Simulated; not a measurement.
# Run report: BN, single-point calculation

The run: single-point calculation of BN (F-43m, 2 atoms in the cell). Method and program: DFT LDA, scalar-relativistic, plane waves, PAW, no spin polarisation.

The structure derives from an entry of the Crystallography Open Database.

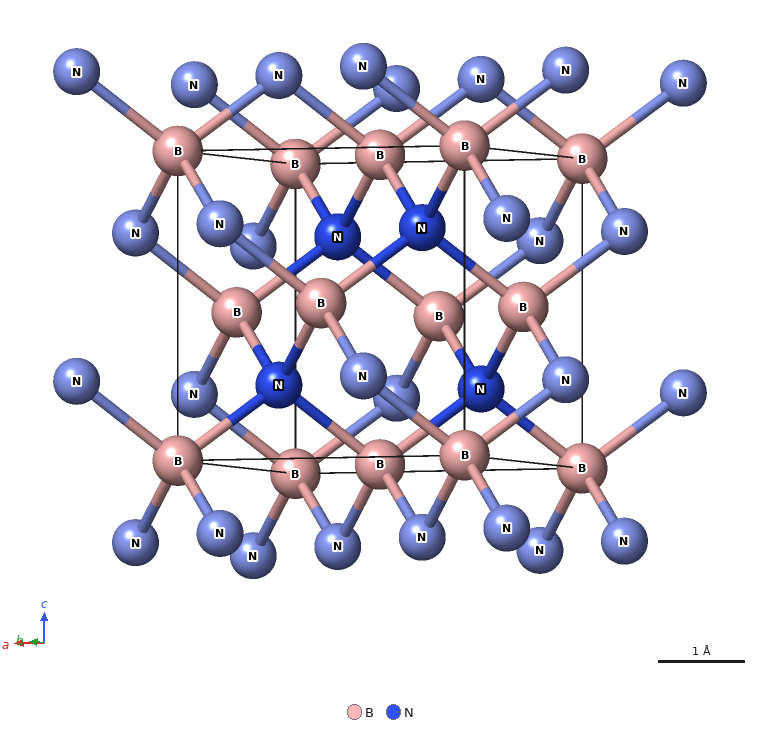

Figure 1. The structure as given in the input (ball-and-stick view of the cell 4 times as large as that of the calculation, set on its symmetry axes, seen at an oblique angle; neighbours outside the cell are drawn fainter). Near neighbours in the crystal (not all of them lie inside the picture): B has 4 N at 1.57 Å; N has 4 B at 1.57 Å.

The input
```yaml
crystal:
  lattice:
    - [0.0, 1.8075, 1.8075]
    - [1.8075, 0.0, 1.8075]
    - [1.8075, 1.8075, 0.0]
  atoms:
    - { symbol: B, position: [0.0, 0.0, 0.0] }
    - { symbol: "N", position: [0.75, 0.75, 0.75] }
basis:
  ecutwfc: 420
kpoints:
  mp_grid: { grid: [8, 8, 8] }
hamiltonian:
  xc: lda
scf:
  occupations: { method: gaussian, width: 0.1 }
output:
  forces: true
  stress: true
  eigenvalues: true
```

Launch command:
```bash
dft run input.yaml --threads 4 --pin off --max-ram 8192MiB --backend cpu --events-out ev --progress --plain --runs-dir out
```

Log
```
Engine: dft, x86_64-unknown-linux-gnu
Pseudopotentials: kind: paw
Pseudopotential: B, paw, valence charge 3, recommended cutoff 420 eV (normal), B.paw
Pseudopotential: N, paw, valence charge 5, recommended cutoff 420 eV (normal), N.paw
Functional definition: SPW92
  exchange = slater_x
  correlation = pw_c
Crystal: 2 atoms, lattice volume = 11.810 Å³
Basis set: ecut = 420 eV, 259 PW (Γ)
Bands: 8, of which v1, the nominal top of the filled ones, is band 4 counted from 1 (3 counted from 0)
Symmetry: 24 space group operations
Space group: F-43m (ITA 216), of the structure as read, at distance tolerance 2.3e-5 Å
k-points: 29 of 512 (time reversal used)
Non-local potential: B, projectors of the file, l = 0: 2, l = 1: 2, l = 2: 1
Non-local potential: N, projectors of the file, l = 0: 2, l = 1: 2, l = 2: 1
PAW form: soft (Blöchl's): semilocal exchange-correlation on the pseudo side does not see the compensation charge
PAW frozen core: B, regenerated for the run's functional, and the local potential with it (the file was generated under x = pbe(κ = 0.804, μ = 0.2195149727645171), c = pbe(β = 0.06672455060314922))
PAW frozen core: N, regenerated for the run's functional, and the local potential with it (the file was generated under x = pbe(κ = 0.804, μ = 0.2195149727645171), c = pbe(β = 0.06672455060314922))
PAW one-centre angular grid: B, 110 points (default); XC on 64 Gauss nodes
PAW one-centre angular grid: N, 110 points (default); XC on 64 Gauss nodes
Initial density: superposition of atomic densities (neutral atoms: chi_scale 0, normalization atom), corrected by the library's trained network
Initial wavefunctions: pseudopotential atomic-orbital guess
Functional: x = slater, c = lda
SCF iter   1: F=—  HF=-526.458015 eV  |F-HF|=—  |Δ(HF+E_count)|=         —  Δρ=7.33e-3  dr2=4.62e-3  ethr=1.77e-3  ⟨swp⟩=4.1  Hψ=1464  notcnv=0
preconditioner: auto → none  [insulator: Δε(μ)=4.305 eV  Ē_g=19.817 eV  σ=0.100 eV  W_gap=1.00  n_scr=0 (ndim 8)  ℏωp=30.6 eV  f_vac=0.000  D(μ)=0.00/eV (n_scr^D=0)  ε∞_Penn≈3.4]
SCF iter   2: F=—  HF=-526.456767 eV  |F-HF|=—  |Δ(HF+E_count)|=   1.25e-3  Δρ=3.20e-3  dr2=4.42e-4  ethr=5.77e-5  ⟨swp⟩=1.2  Hψ=480  notcnv=0
SCF iter   3: F=—  HF=-526.456631 eV  |F-HF|=—  |Δ(HF+E_count)|=   1.37e-4  Δρ=1.34e-3  dr2=7.35e-5  ethr=5.53e-6  ⟨swp⟩=2.2  Hψ=340  notcnv=0
SCF iter   4: F=—  HF=-526.456608 eV  |F-HF|=—  |Δ(HF+E_count)|=   2.21e-5  Δρ=3.82e-4  dr2=5.94e-6  ethr=9.19e-7  ⟨swp⟩=1.0  Hψ=232  notcnv=0
SCF iter   5: F=—  HF=-526.456607 eV  |F-HF|=—  |Δ(HF+E_count)|=   1.68e-6  Δρ=5.10e-5  dr2=1.13e-7  ethr=7.42e-8  ⟨swp⟩=1.0  Hψ=232  notcnv=0
SCF iter   6: F=-526.456607 eV  HF=-526.456607 eV  |F-HF|=3.29e-11  |Δ(HF+E_count)|=   1.20e-8  Δρ=2.96e-6  dr2=3.78e-10  ethr=1.25e-9  ⟨swp⟩=4.6  Hψ=891  notcnv=0
SCF 1 converged in 6 iterations: F = -526.456607 eV  dr2 = 3.78e-10
  greatest PAW one-centre occupation: 0.780 electrons in one spin orbital (limit 2), on the N atom at site 1 (counted from 0), in its partial waves of l = 0
SCF converged after 6 iterations
Free energy (F): -526.456607 eV
Harris-Foulkes:  -526.456607 eV  (|F-HF|=3.29e-11)
Internal energy: -526.456607 eV  (E = F + TS)
E sigma→0 (E₀):  -526.456607 eV
Fermi energy:    13.103086 eV
--- Per-component energies (eV) ---
  E_band       = 24.805932
  E_kinetic    = 185.144415
  E_local      = -176.548907  (includes V_loc(G=0)·N_el)
  E_nonlocal   = 58.497363
  E_hartree    = 48.602137
  E_xc         = -92.553759
  E_vxc        = -115.539006  (∫ρ·V_xc dr)
  E_paw        = -191.339183  (= ΣΔE_a)
  E_vpaw       = -23.952445  (= ΣTr[D̂ρ^β])
  E_aug_tail   = 0.000099  (compensation charges beyond the density's cutoff)
  E_ewald      = -358.384650
  E_core_change = 0.125878  (= ΣΔE_core)
  E_smearing   = -0.000000  (= −TS)
  E_closure    = -0.000000  (closes the sum)
  Σ components = -526.456607   (vs F -526.456607, Δ=0.00e0)
--- Forces (eV/Å), atoms counted from 1 ---
  atom   1  B     -0.00000000     0.00000000     0.00000000
  atom   2  N      0.00000000     0.00000000    -0.00000000
  max |Σ_I F_I| component: 6.57e-16 eV/Å
--- Stress (GPa, compression-positive) ---
      -10.977457       0.000000      -0.000000
        0.000000     -10.977457       0.000000
       -0.000000       0.000000     -10.977457
  P = ⅓ Tr σ = -10.9775 GPa (-109.775 kbar)
--- Band table (eV; the first three rows and the last of 29) ---
  k-point 0: bands = ["-9.1513", "10.9228", "10.9228", "10.9228", "19.6195", "19.6195", "19.6195", "21.3342"]
  k-point 1: bands = ["-8.7708", "9.0633", "10.5419", "10.5419", "20.0267", "20.1890", "20.1890", "22.4613"]
  k-point 2: bands = ["-7.6642", "5.4719", "9.7907", "9.7907", "20.5516", "21.1340", "21.1340", "24.3888"]
  k-point 28: bands = ["-3.1604", "3.4186", "3.9001", "4.3642", "20.3651", "24.1399", "25.1818", "25.5811"]
```

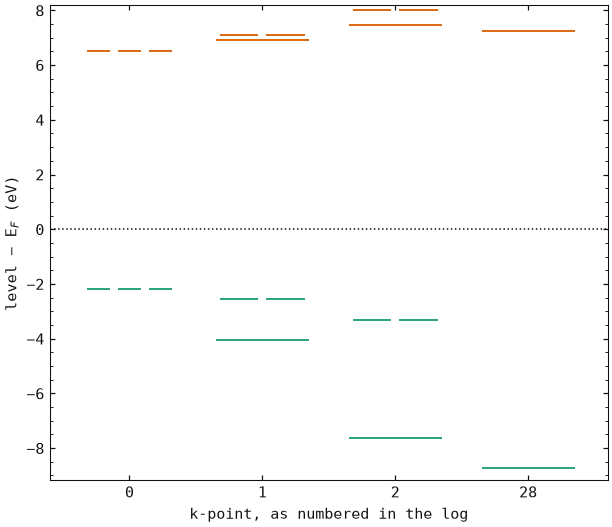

Figure 2. Kohn–Sham levels near the Fermi level (dotted) at the few k-points that the log prints; levels within 0.02 eV of each other stand side by side. Among these points the highest filled and lowest empty levels are 8.70 eV apart; the gap on the full mesh, 4.36 eV, has an edge at a point that isn't printed.

Key numbers

| quantity | value |
| --- | --- |
| outcome | converged |
| space group (tolerance 0.01 Å) | F-43m (216) |
| electrons treated | 8 |
| free energy | −526.4566 eV |
| Fermi energy | 13.103 eV |
| gap on the k-point mesh | 4.36 eV |
| pressure | −10.98 GPa |
| largest force (length of the vector) | under 0.001 eV/Å |
| hardware | 4 threads of Intel Xeon @ 2.50GHz (Skylake/Cascade Lake), 189 GiB of memory available, shared host |
| wall time | 1.1 s (CPU time 1.2 s) |
| peak memory | 0.28 GiB |

The cell is under a tension of 11.0 GPa at this level, so it is not at its equilibrium volume.
